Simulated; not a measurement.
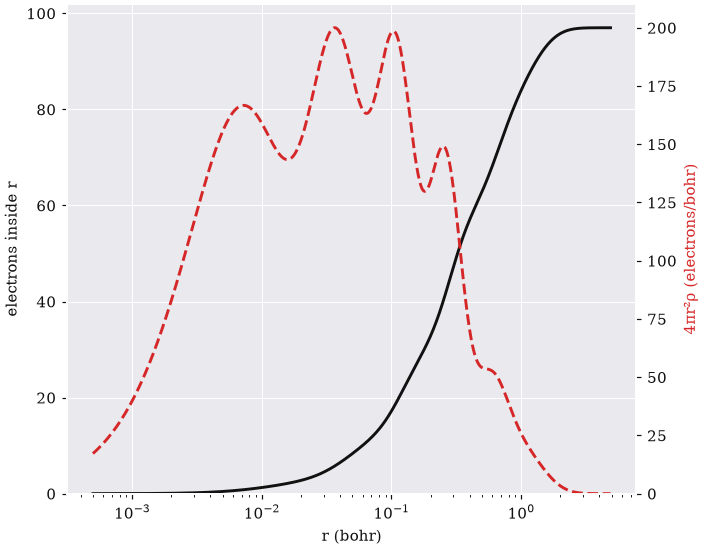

The Md⁴⁺ ion; electrons: [Rn] 5f11 (5f5/2: 6, 5f7/2: 5). The calculation used the in-house radial solver at this level: Dirac Kohn-Sham, LDA (Slater exchange, Perdew-Wang correlation), spin-unpolarised, spherical densities, point nucleus.

The plot shows the number of electrons inside radius r (solid) and the radial density 4πr²ρ (dashed).

> Describe it and give its main numbers.

The count levels off at 97 electrons. Half of them lie within 0.311 bohr, 90 % within 1.15 bohr and 99 % within 2.09 bohr. The radial density has minima at 0.0158, 0.0640 and 0.181 bohr, where the count stands at 2.1, 10.7 and 30.3; these part the shells that the density resolves.

Run time: the run behind this took 0.28 s on one thread (processor not recorded).
